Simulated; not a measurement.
# Where the states of AgI lie

AgI (space group F4̄3m, No. 216), with a = 6.473 Å. Computed with r²SCAN (a plane-wave cutoff of 500 eV and 8 × 8 × 8 k-points); the density of states was taken on 14 × 14 × 14 k-points. Zero is the top of the valence band. Much of the empty weight without a curve is what the projection leaves unassigned; the run counts them as Ag 5p, though other empty shells have a part in them.

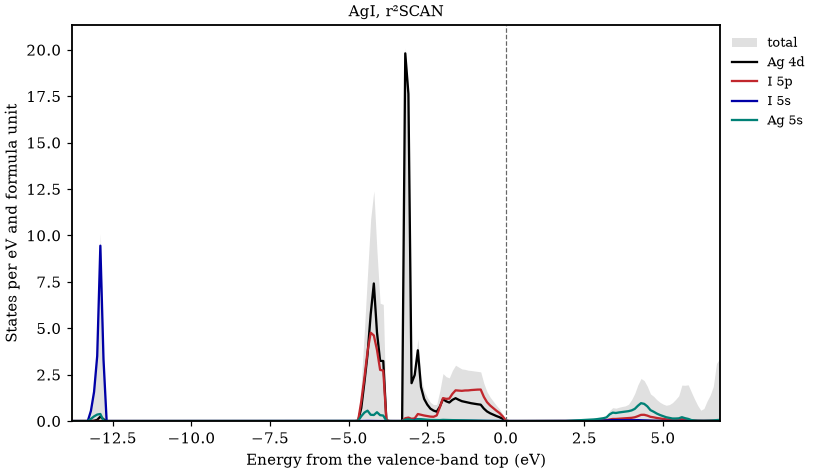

## Exercises

1. What are the highest filled states made of?
2. What are the lowest empty states made of?
3. Where in the plot is the highest peak of filled states, and what makes it?

## Answers

1. Mainly I 5p (64 %) with Ag 4d (33 %), counted over the uppermost 1 eV.
2. Mainly Ag 5s (67 %) with I 5p (14 %) and I 5s (11 %), counted over 1.5 eV from the edge.
3. Near −3.2 eV; nearly all Ag 4d (97 %).

r²SCAN as a rule gives too small a gap. Spin–orbit coupling is left out; with I it would split and shift some states.

Run time: 24 s on 2 threads of Arm Neoverse V2, shared host (SCF, bands and DOS, r2SCAN, AgI, 2 atoms, k-mesh 8×8×8, cutoff 500 eV, dense mesh 14×14×14).
